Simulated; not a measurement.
**BH4 (doublet): correlated methods under varied settings**

What do other methods and options give for BH4 (doublet) at this geometry, and how long do they take?

Computed with an electronic-structure code, Gaussian basis. Level: the settings change from run to run.

22 further runs of the same task are left out: 9 that didn't finish, 13 set aside as unsound or not needed.

## 1. The system

The geometry is a PBE0/def2-TZVP stationary point (not a proven minimum).

5 atoms, charge 0, spin multiplicity 2.

Atoms are counted from 1 here; the program's logs count them from 0.

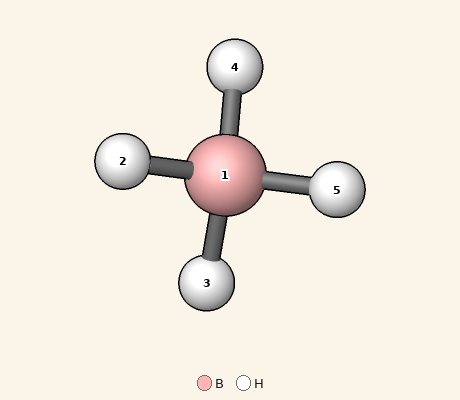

The structure; boron pink, hydrogen white; atoms are numbered from 1 in the order of the file.

## 2. CCSDT(Q) on ROHF/cc-pVDZ

File in.yaml:

```yaml
crystal:
  periodic: [false, false, false]
  atoms:
    - {symbol: B, position_ang: [0.000000, 0.000000, 0.000000]}
    - {symbol: H, position_ang: [0.414685, 0.812495, 0.810653]}
    - {symbol: H, position_ang: [-0.424327, -0.807694, 0.810461]}
    - {symbol: H, position_ang: [-0.412812, 0.808646, -0.815443]}
    - {symbol: H, position_ang: [0.422454, -0.813448, -0.805671]}
basis:
  gaussian: {orbitals: cc-pVDZ, fitting: {mean_field: def2-universal-jkfit}}
magnetization: {spin_polarized: false, initial_magnetization: 1}
correlation: {method: ccsdt_q, electrons: outside_noble_gas}
```

Launch:

```bash
> dft run in.yaml --threads 1 --pin off --events-out ev --progress --plain --max-ram 2393MiB
```

What it wrote:

```text
Functional definition: HF
  name "HF"
  cite "Fock, Z. Phys. 61, 126 (1930) doi:10.1007/BF01340294"
  parent pbe
  exchange = exact_x
  correlation = 0
147 factors; integrals over basis functions are off by at most 2.9e-1 eV
mean field evaluation 1: about -730.6223 eV, gradient 1.0e1 eV
mean field evaluation 2: about -731.0041 eV, gradient 2.2e0 eV
mean field evaluation 4: about -731.0276 eV, gradient 2.8e-1 eV
mean field evaluation 8: about -730.6223 eV, gradient 1.0e1 eV
mean field evaluation 16: about -727.6898 eV, gradient 4.0e-3 eV
mean field evaluation 32: about -727.6643 eV, gradient 2.2e0 eV
mean field -731.02807062 eV, -26.8647860865 hartree, gradient 1.1e-6 eV, S^2 0.750000; 2 other end points of the search recorded, 0 dependent functions left out
determinant -731.02807062 eV, -26.8647860865 hartree, with singles and doubles -735.11465894 eV, -27.0149654375 hartree
determinant -727.68978491 eV, -26.7421063496 hartree, with singles and doubles -732.00162475 eV, -26.9005635412 hartree
1 core orbitals not correlated: weight in the atoms' cores, before any rotation towards them, 1.000 or more for the frozen orbitals, at most 0.000 for the correlated occupied ones
reference -731.02807062 eV, -26.8647860865 hartree; 4, 3 occupied and 29, 30 virtual orbitals, 147 factors
second order -3.24105891 eV of doubles, -0.07550957 eV of singles
cycle   1  -3.87337533 eV  change   -5.5e-1 eV  update   5.5e-2
cycle   2  -4.15155838 eV  change   -2.8e-1 eV  update   2.2e-2
cycle   3  -4.16148892 eV  change   -9.9e-3 eV  update   6.4e-3
cycle   4  -4.16608256 eV  change   -4.6e-3 eV  update   3.1e-3
cycle   5  -4.16470083 eV  change    1.4e-3 eV  update   1.0e-3
cycle   6  -4.16455464 eV  change    1.5e-4 eV  update   2.8e-4
cycle   7  -4.16469036 eV  change   -1.4e-4 eV  update   1.0e-4
cycle   8  -4.16465202 eV  change    3.8e-5 eV  update   3.2e-5
cycle   9  -4.16462906 eV  change    2.3e-5 eV  update   1.0e-5
cycle  10  -4.16463323 eV  change   -4.2e-6 eV  update   3.1e-6
cycle  11  -4.16463421 eV  change   -9.8e-7 eV  update   1.0e-6
cycle  12  -4.16463401 eV  change    2.1e-7 eV  update   3.2e-7
perturbative correction -0.00300915 eV, -0.0001105842 hartree
Total energy: -735.19571377 eV, -27.0179441475 hartree
```

Run time: 6 s. Hardware: 1 thread of Intel Xeon Platinum 8259CL at 2.50GHz, shared host.

From the report: correlation -4.1676 eV; T1 0.017; largest double amplitude 0.05.

## 3. CISD/aug-cc-pVDZ

in.yaml, as its differences from that of step 2:

```diff
@@ -9,4 +9,4 @@
 basis:
-  gaussian: {orbitals: cc-pVDZ, fitting: {mean_field: def2-universal-jkfit}}
+  gaussian: {orbitals: aug-cc-pVDZ}
 magnetization: {spin_polarized: false, initial_magnetization: 1}
-correlation: {method: ccsdt_q, electrons: outside_noble_gas}
+correlation: {active_space: {ras: {orbitals: [3, 1, 54], electrons: 7, max_holes: 2, max_particles: 2}, fixed_orbitals: true}}
```

The command is unchanged.

What it wrote:

```text
Functional definition: HF
  name "HF"
  cite "Fock, Z. Phys. 61, 126 (1930) doi:10.1007/BF01340294"
  parent pbe
  exchange = exact_x
  correlation = 0
562 factors; integrals over basis functions are off by at most 6.0e-4 eV
mean field evaluation 1: about -730.5354 eV, gradient 1.2e1 eV
mean field evaluation 2: about -730.5333 eV, gradient 1.2e1 eV
mean field evaluation 4: about -731.0414 eV, gradient 6.0e-1 eV
mean field evaluation 8: about -731.0432 eV, gradient 5.5e-5 eV
mean field -731.04316735 eV, -26.8653408811 hartree, gradient 1.1e-6 eV, S^2 0.750000; 0 other end points of the search recorded, 0 dependent functions left out
reference -731.04316735 eV, -26.8653408811 hartree; 5, 4 occupied and 54, 55 virtual orbitals, 562 factors
state -735.07737316 eV, -27.0135952101 hartree
Total energy: -735.07737316 eV, -27.0135952101 hartree
```

Run time: 2.6 s. Hardware: 1 thread of Intel Xeon Platinum 8259CL at 2.50GHz, shared host.

From the report: 17,844 determinants.

## 4. BCCD on ROHF/def2-SVPD

in.yaml, as its differences from that of step 3:

```diff
@@ -9,4 +9,5 @@
 basis:
-  gaussian: {orbitals: aug-cc-pVDZ}
+  gaussian: {orbitals: def2-SVPD}
 magnetization: {spin_polarized: false, initial_magnetization: 1}
-correlation: {active_space: {ras: {orbitals: [3, 1, 54], electrons: 7, max_holes: 2, max_particles: 2}, fixed_orbitals: true}}
+correlation: {method: bccd, electrons: outside_noble_gas}
+accuracy: high
```

The command is unchanged.

What it wrote:

```text
Functional definition: HF
  name "HF"
  cite "Fock, Z. Phys. 61, 126 (1930) doi:10.1007/BF01340294"
  parent pbe
  exchange = exact_x
  correlation = 0
1071 factors; integrals over basis functions are off by at most 3.1e-9 eV
mean field evaluation 1: about -730.1009 eV, gradient 1.0e1 eV
mean field evaluation 2: about -730.1009 eV, gradient 1.0e1 eV
mean field evaluation 4: about -730.5136 eV, gradient 3.2e-1 eV
mean field evaluation 8: about -730.5143 eV, gradient 3.0e-8 eV
mean field evaluation 16: about -730.5142 eV, gradient 6.8e-2 eV
mean field evaluation 32: about -727.1789 eV, gradient 4.2e-2 eV
mean field -730.51427075 eV, -26.8459042897 hartree, gradient 2.9e-8 eV, S^2 0.750000; 2 other end points of the search recorded, 0 dependent functions left out
mean field evaluation 64: about -730.6016 eV, gradient 2.2e0 eV
determinant -730.51427075 eV, -26.8459042897 hartree, with singles and doubles -734.75426053 eV, -27.0017210400 hartree
determinant -727.17895584 eV, -26.7233337274 hartree, with singles and doubles -731.63847808 eV, -26.8872181471 hartree
1 core orbitals not correlated: weight in the atoms' cores, before any rotation towards them, 1.000 or more for the frozen orbitals, at most 0.000 for the correlated occupied ones
reference -730.51427075 eV, -26.8459042897 hartree; 4, 3 occupied and 47, 48 virtual orbitals, 1071 factors
second order -3.39700256 eV of doubles, -0.07784142 eV of singles
cycle   1  -4.19547068 eV  change   -2.0e-1 eV  update   1.7e-2
cycle   2  -4.19776138 eV  change   -2.3e-3 eV  update   4.4e-3
cycle   3  -4.19861819 eV  change   -8.6e-4 eV  update   1.6e-3
cycle   4  -4.19857614 eV  change    4.2e-5 eV  update   4.6e-4
cycle   5  -4.19845288 eV  change    1.2e-4 eV  update   1.9e-4
cycle   6  -4.19846234 eV  change   -9.5e-6 eV  update   6.9e-5
cycle   7  -4.19848294 eV  change   -2.1e-5 eV  update   2.1e-5
cycle   8  -4.19848756 eV  change   -4.6e-6 eV  update   5.8e-6
cycle   9  -4.19848808 eV  change   -5.2e-7 eV  update   1.7e-6
cycle  10  -4.19848865 eV  change   -5.7e-7 eV  update   5.3e-7
cycle  11  -4.19848870 eV  change   -5.3e-8 eV  update   1.5e-7
cycle  12  -4.19848868 eV  change    2.2e-8 eV  update   4.6e-8
cycle  13  -4.19848867 eV  change    9.0e-9 eV  update   2.2e-8
cycle  14  -4.19848869 eV  change   -1.7e-8 eV  update   6.7e-8
cycle  15  -4.19848871 eV  change   -2.2e-8 eV  update   2.2e-8
cycle  16  -4.19848872 eV  change   -7.9e-9 eV  update   6.9e-9
cycle  17  -4.19848872 eV  change   -2.4e-9 eV  update   2.6e-9
cycle  18  -4.19848872 eV  change   1.5e-10 eV  update  9.9e-10
cycle  19  -4.19848872 eV  change   2.4e-10 eV  update  3.2e-10
Total energy: -734.71275947 eV, -27.0001959043 hartree
```

Run time: 5.5 s. Hardware: 1 thread of Intel Xeon Platinum 8259CL at 2.50GHz, shared host; peak memory 0.32 GiB.

From the report: correlation -4.1985 eV; largest double amplitude 0.04.

## 5. CCSDT(Q) on ROHF/cc-pVDZ

in.yaml, as its differences from that of step 4:

```diff
@@ -9,5 +9,6 @@
 basis:
-  gaussian: {orbitals: def2-SVPD}
+  gaussian: {orbitals: cc-pVDZ}
 magnetization: {spin_polarized: false, initial_magnetization: 1}
-correlation: {method: bccd, electrons: outside_noble_gas}
+correlation: {method: ccsdt_q, electrons: all}
 accuracy: high
+scf: {lower_state_search: off}
```

Launched as before.

What it wrote:

```text
Functional definition: HF
  name "HF"
  cite "Fock, Z. Phys. 61, 126 (1930) doi:10.1007/BF01340294"
  parent pbe
  exchange = exact_x
  correlation = 0
these checks for a lower state are left out or cut short: stability, starts, cluster_reference, orbital_swaps, neighbouring_geometries, increment
752 factors; integrals over basis functions are off by at most 2.8e-9 eV
mean field evaluation 1: about -730.6219 eV, gradient 1.0e1 eV
mean field evaluation 2: about -730.6221 eV, gradient 1.0e1 eV
mean field evaluation 4: about -731.0273 eV, gradient 2.8e-1 eV
mean field evaluation 8: about -731.0278 eV, gradient 3.1e-8 eV
mean field -731.02779041 eV, -26.8647757890 hartree, gradient 2.0e-8 eV, S^2 0.750000; 0 other end points of the search recorded, 0 dependent functions left out
reference -731.02779041 eV, -26.8647757890 hartree; 5, 4 occupied and 29, 30 virtual orbitals, 752 factors
second order -3.30757529 eV of doubles, -0.07564520 eV of singles
cycle   1  -3.93314845 eV  change   -5.5e-1 eV  update   5.5e-2
cycle   2  -4.21082741 eV  change   -2.8e-1 eV  update   2.2e-2
cycle   3  -4.22014718 eV  change   -9.3e-3 eV  update   6.4e-3
cycle   4  -4.22462878 eV  change   -4.5e-3 eV  update   3.2e-3
cycle   5  -4.22338857 eV  change    1.2e-3 eV  update   1.0e-3
cycle   6  -4.22318092 eV  change    2.1e-4 eV  update   2.8e-4
cycle   7  -4.22331572 eV  change   -1.3e-4 eV  update   1.0e-4
cycle   8  -4.22328172 eV  change    3.4e-5 eV  update   3.2e-5
cycle   9  -4.22325693 eV  change    2.5e-5 eV  update   1.0e-5
cycle  10  -4.22326123 eV  change   -4.3e-6 eV  update   3.2e-6
cycle  11  -4.22326219 eV  change   -9.6e-7 eV  update   1.1e-6
cycle  12  -4.22326192 eV  change    2.7e-7 eV  update   3.2e-7
cycle  13  -4.22326166 eV  change    2.6e-7 eV  update   1.0e-7
cycle  14  -4.22326161 eV  change    4.8e-8 eV  update   3.6e-8
cycle  15  -4.22326162 eV  change   -5.6e-9 eV  update   1.9e-8
cycle  16  -4.22326164 eV  change   -2.1e-8 eV  update   1.2e-8
cycle  17  -4.22326164 eV  change   -3.9e-9 eV  update   4.4e-9
cycle  18  -4.22326165 eV  change   -2.7e-9 eV  update   1.5e-9
cycle  19  -4.22326165 eV  change  -9.6e-11 eV  update  5.2e-10
perturbative correction -0.00306452 eV, -0.0001126190 hartree
Total energy: -735.25411657 eV, -27.0200904109 hartree
Checks for a lower state left out: stability, starts, cluster_reference, orbital_swaps, neighbouring_geometries, increment
```

Wall time 13 s (1 thread of Intel Xeon Platinum 8259CL at 2.50GHz, shared host); peak memory 0.29 GiB.

From the report: correlation -4.2263 eV; T1 0.015; largest double amplitude 0.05.

## 6. CCSDT(Q)/B/def2-mTZVP

in.yaml, as its differences from that of step 5:

```diff
@@ -9,6 +9,8 @@
 basis:
-  gaussian: {orbitals: cc-pVDZ}
-magnetization: {spin_polarized: false, initial_magnetization: 1}
-correlation: {method: ccsdt_q, electrons: all}
+  gaussian: {orbitals: def2-mTZVP, fitting: {mean_field: def2-universal-jkfit}}
+magnetization: {spin_polarized: true, initial_magnetization: 1}
+hamiltonian: {xc: {name: PBE}}
+correlation: {method: ccsdt_q_b, electrons: outside_noble_gas}
 accuracy: high
 scf: {lower_state_search: off}
+output: {forces: true}
```

Launched as before.

What it wrote:

```text
Functional definition: PBE
  name "PBE"
  cite "Perdew, Burke & Ernzerhof, Phys. Rev. Lett. 77, 3865 (1996) doi:10.1103/PhysRevLett.77.3865"
  parent pbe
  parameter kappa = 0.804
  parameter beta = 0.06672455060314922
  exchange = pbe_x(kappa = kappa, mu = beta*pi^2/3)
  correlation = pbe_c(beta = beta)
these checks for a lower state are left out or cut short: starts, cluster_reference, orbital_swaps, neighbouring_geometries, increment
147 factors; integrals over basis functions are off by at most 4.5e-1 eV
mean field evaluation 1: about -734.3099 eV, gradient 2.0e1 eV
mean field evaluation 2: about -734.3108 eV, gradient 2.0e1 eV
mean field evaluation 4: about -736.9739 eV, gradient 8.2e-1 eV
mean field evaluation 8: about -736.9780 eV, gradient 5.7e-4 eV
mean field evaluation 16: about -736.9780 eV, gradient 2.8e-8 eV
mean field -736.97800763 eV, -27.0834422388 hartree, gradient 2.7e-8 eV, S^2 0.751188; 0 other end points of the search recorded, 0 dependent functions left out
1 core orbitals not correlated: weight in the atoms' cores, before any rotation towards them, 1.000 or more for the frozen orbitals, at most 0.000 for the correlated occupied ones
reference -730.98839867 eV, -26.8633281695 hartree; 4, 3 occupied and 26, 27 virtual orbitals, 147 factors
second order -2.74199772 eV of doubles, -0.13521162 eV of singles
cycle   1  -3.26495712 eV  change   -3.9e-1 eV  update   5.5e-2
cycle   2  -3.50385448 eV  change   -2.4e-1 eV  update   2.3e-2
cycle   3  -3.54085334 eV  change   -3.7e-2 eV  update   7.2e-3
cycle   4  -3.54286921 eV  change   -2.0e-3 eV  update   2.7e-3
cycle   5  -3.54291347 eV  change   -4.4e-5 eV  update   7.5e-4
cycle   6  -3.54267329 eV  change    2.4e-4 eV  update   2.4e-4
cycle   7  -3.54286643 eV  change   -1.9e-4 eV  update   9.4e-5
cycle   8  -3.54283468 eV  change    3.2e-5 eV  update   2.8e-5
cycle   9  -3.54281579 eV  change    1.9e-5 eV  update   9.9e-6
cycle  10  -3.54282171 eV  change   -5.9e-6 eV  update   3.3e-6
cycle  11  -3.54282386 eV  change   -2.2e-6 eV  update   1.1e-6
cycle  12  -3.54282346 eV  change    4.0e-7 eV  update   3.4e-7
cycle  13  -3.54282306 eV  change    4.0e-7 eV  update   1.3e-7
cycle  14  -3.54282300 eV  change    6.2e-8 eV  update   4.5e-8
cycle  15  -3.54282301 eV  change   -9.9e-9 eV  update   2.0e-8
cycle  16  -3.54282301 eV  change   -6.0e-9 eV  update   1.2e-8
cycle  17  -3.54282302 eV  change   -3.2e-9 eV  update   4.5e-9
cycle  18  -3.54282302 eV  change   -2.2e-9 eV  update   1.6e-9
cycle  19  -3.54282302 eV  change  -5.0e-10 eV  update  5.0e-10
perturbative correction -0.00140394 eV, -0.0000515937 hartree
the calculation of the forces begins
Total energy: -734.53262563 eV, -26.9935761077 hartree
Atom 0 at     0.000000     0.000000     0.000000 Å, force     0.000003    -0.000000     0.000000 eV/Å
Atom 1 at     0.414685     0.812495     0.810653 Å, force     0.058633    -0.016044    -0.015534 eV/Å
Atom 2 at    -0.424327    -0.807694     0.810461 Å, force    -0.058445     0.015946    -0.016321 eV/Å
Atom 3 at    -0.412812     0.808646    -0.815443 Å, force    -0.058671    -0.015812     0.015624 eV/Å
Atom 4 at     0.422454    -0.813448    -0.805671 Å, force     0.058480     0.015910     0.016231 eV/Å
Dipole moment:     0.000000    -0.000000     0.000000 e Å
Checks for a lower state left out: starts, cluster_reference, orbital_swaps, neighbouring_geometries, increment
```

Wall time 52 s (1 thread of Intel Xeon Platinum 8259CL at 2.50GHz, shared host); peak memory 0.77 GiB.

From the report: ⟨S²⟩ of the determinant 0.751 (pure doublet: 0.75); correlation -3.5442 eV; T1 0.012; largest double amplitude 0.05. The orbitals are Kohn-Sham ones, so correlation energy and T1 don't compare with those on Hartree-Fock orbitals.

## 7. All runs side by side

Where basis and cores are those of an earlier UCCSDT(Q)/cc-pVDZ run (-735.1973 eV), and the state is the same kind, the miss against it is given.

| level | correlated | functions | energy (eV) | from UCCSDT(Q) (meV) | time |
| --- | --- | --- | --- | --- | --- |
| CCSDT(Q) on ROHF/cc-pVDZ | outside noble gas | 34 | -735.1957 | 1.5 | 6 s |
| CISD/aug-cc-pVDZ | valence | 59 | -735.0774 |  | 2.6 s |
| BCCD on ROHF/def2-SVPD | outside noble gas | 52 | -734.7128 |  | 5.5 s |
| CCSDT(Q) on ROHF/cc-pVDZ | all | 34 | -735.2541 |  | 13 s |
| CCSDT(Q)/B/def2-mTZVP (on PBE orbitals) | outside noble gas | 31 | -734.5326 |  | 52 s |

## 8. Summary of results

```
quantity                                          value
    runs                                              5
quickest                        CISD/aug-cc-pVDZ, 2.6 s
 slowest  CCSDT(Q)/B/def2-mTZVP (on PBE orbitals), 52 s
```

What this shows: Total energies in different bases, with other cores or another treatment of relativity can't be set against each other. CCSDT(Q)/B/def2-mTZVP (on PBE orbitals) took 20 times as long as CISD/aug-cc-pVDZ; the jobs differ in more than the method.
